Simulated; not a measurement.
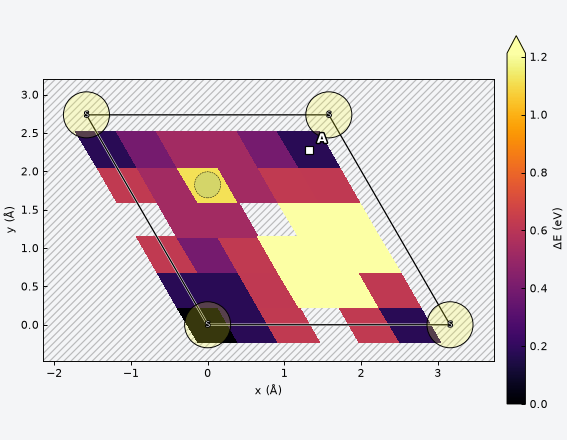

N on a two-dimensional sheet of WS₂ (1H type) (3 atoms of substrate and one adsorbate in a 1 × 1 cell). 
- N is moved over the surface cell; relaxed at each place: the height of the adsorbate's atoms; substrate rigid; the origin of the map has the adsorbate above S3.
- Places are given modulo a cell vector. The map is drawn in real space over the plane of the surface.
- Grid: 6 × 6 points; 9 points were computed and 24 follow by symmetry. At 3 points there is no value.
- Energies: eV, counted from the lowest grid point.
- Energies and slopes of some neighbouring points disagree (a jump in structure or state, or too coarse a mesh). The relaxed height changes by up to 1.9 Å between neighbouring points. The magnetic moment jumps between some neighbouring points. With one adsorbate in each 1 × 1 cell, its nearest image is 3.2 Å away, so neighbouring adsorbates interact.
- These are results of DFT PBE+D3(BJ), scalar-relativistic, plane waves, PAW, not measurements. Settings: cutoff 420 eV, k-mesh 9×9×1, gaussian smearing 0.05 eV, spin-polarised.

In the figure: one coloured cell a grid point, labelled circles for the atoms of the top layer and small ones for the second layer, the outline of one cell of the plane, one colour for all values above the top of the scale, hatched blanks where no value was computed, the point A.

Question: Is A at rest? If not, where is it pushed?

Answer: A, at (5/6, 5/6) of the cell vectors, is not a stationary point. The computed force is 0.66 eV/Å in the plane, pointing up in the picture (components 0.23 and 0.62 eV/Å).

Timing: the run behind this (4 atoms in its input) took 13 min of wall time on one thread of Intel Xeon Platinum 8488C (Sapphire Rapids). Command: `dft run input.yaml --threads 1 --pin off --max-ram 3072MiB --backend cpu --events-out ev --progress --plain --runs-dir out`. The host was shared with other jobs. The program was a development build.
